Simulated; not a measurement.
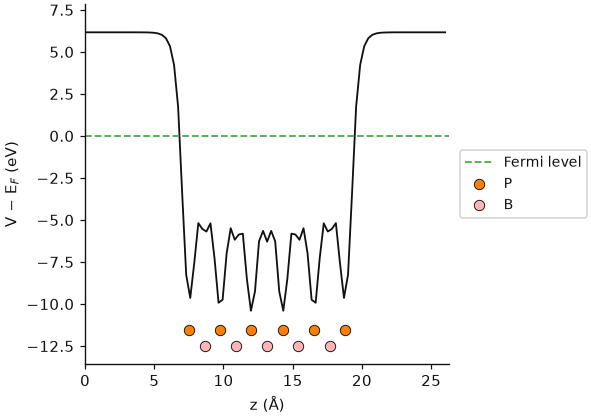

Plane-averaged electrostatic potential energy of an electron across the slab; circles at the bottom mark the heights of the atoms (positions after relaxation).

The material is a (100) slab cut from BP (F-43m), of composition B5P6 (not the bulk's), ended by P planes, 11 atoms in the cell.

Method: DFT PBEsol, scalar-relativistic, plane waves, PAW, no spin polarisation, 8×8×1 k mesh, 420 eV cutoff, Gaussian smearing of 0.05 eV.

> Read off the work function of each face.

The work function is 6.16 eV, the same on both faces. The two vacuum levels agree, so the slab has no net dipole along its normal.

> How thick are slab and vacuum?

The outermost atoms are 11.3 Å apart, which leaves 15.0 Å of vacuum in a cell 26.3 Å high.

Run time: the PBEsol relaxation behind this (11 atoms in its input) took 2.3 min (wall time) on one thread of Intel Xeon at 2.5 GHz (Skylake/Cascade Lake), with a peak memory of 0.55 GiB. The host was shared, and the program was a development build.
